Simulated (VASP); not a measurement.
# Electron bands of Mg₂Sn

Mg₂Sn in the cubic space group Fm3̄m; a = 6.739 Å. The plot shows bands taken from a TB-mBJ calculation by VASP (a plane-wave cutoff of 350 eV and 6 × 6 × 6 k-points). Dots are the computed points. Zero is the top of the valence band.

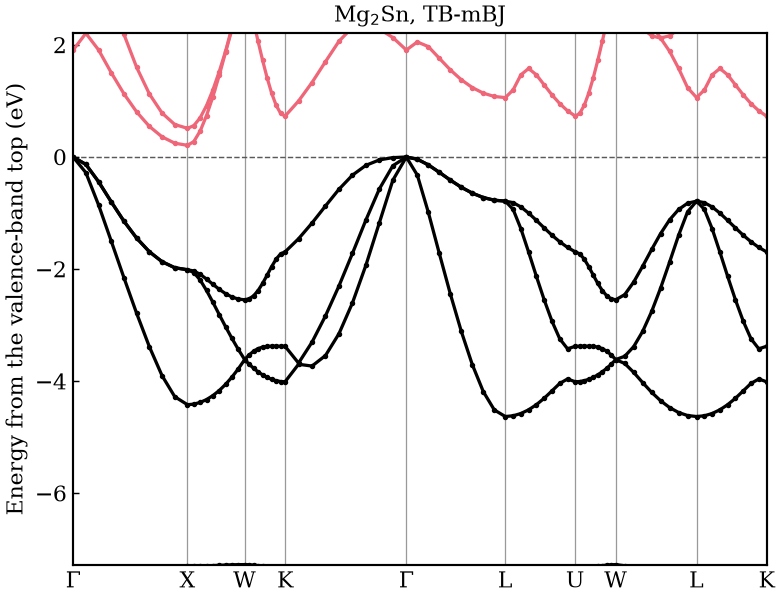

## Exercises

1. Where on the path does the valence band peak?
2. Where is the bottom of the conduction band?
3. Is the gap on this path direct, and how large is it?

## Answers

1. At Γ.
2. At X.
3. Indirect, 0.21 eV; the smallest vertical gap is 1.85 eV.

No spin–orbit coupling is included, which for Sn changes the bands noticeably.

Run time: 40 s on 4 MPI ranks of AMD EPYC 7R43 (Zen 3), shared host (VASP, SCF and bands, TB-mBJ, Mg2Sn, 3 atoms, k-mesh 6×6×6, cutoff 350 eV).
